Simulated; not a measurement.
# A sum rule for LiH

LiH (space group Fm3̄m, No. 225), with a = 4.074 Å. The program computed the response with PBE, for independent particles, on a mesh of 14 × 14 × 14 k-points, with Gaussian lines of 0.74 eV full width.

By the Kramers–Kronig relation, ε₂ at all energies fixes ε₁ at zero, which with the ions held still is ε∞.

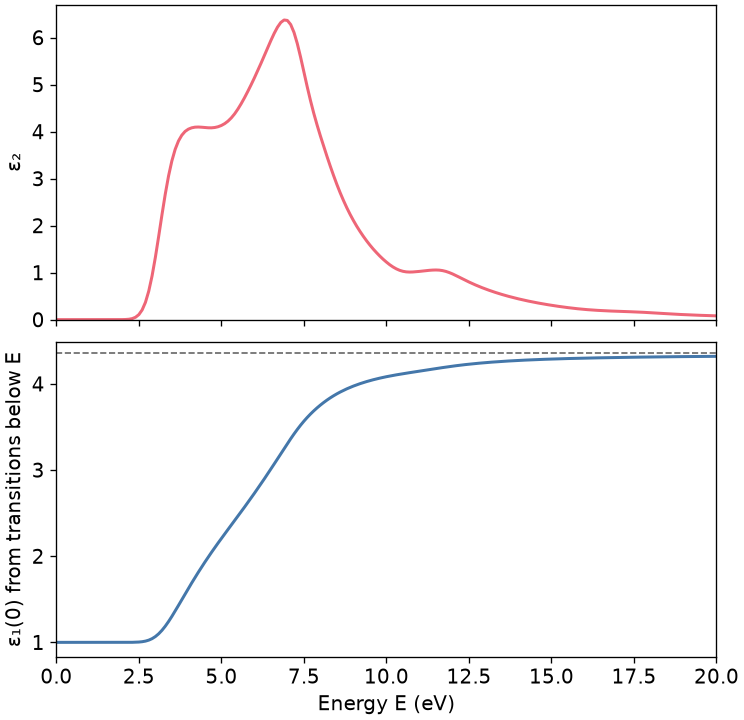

The lower curve adds up the transitions by ε₁(0) = 1 + (2/π) ∫ ε₂(E)/E dE, from zero to the energy on the axis. The dashed line marks where the run's own curve of ε₁ starts, 4.35. Half of what exceeds 1 is reached at 5.9 eV; transitions above 8 eV add 0.61. The integral ends at 4.32, within one per cent of that line. Weighted with E instead of 1/E, the same integral counts electrons: up to 20 eV it comes to 1.8 electrons for each LiH.

Local fields, left out here, as a rule lower ε∞. The attraction between electron and hole is left out; it would move strength to lower energies. PBE as a rule gives too small a gap, and with it too large a dielectric constant.

Cost of the run (SCF and optical response, PBE, LiH, 2 atoms, k-mesh 5×5×5, cutoff 420 eV, dense mesh 14×14×14): 0.62 s of wall time on 16 threads of Arm Neoverse V2, shared host.
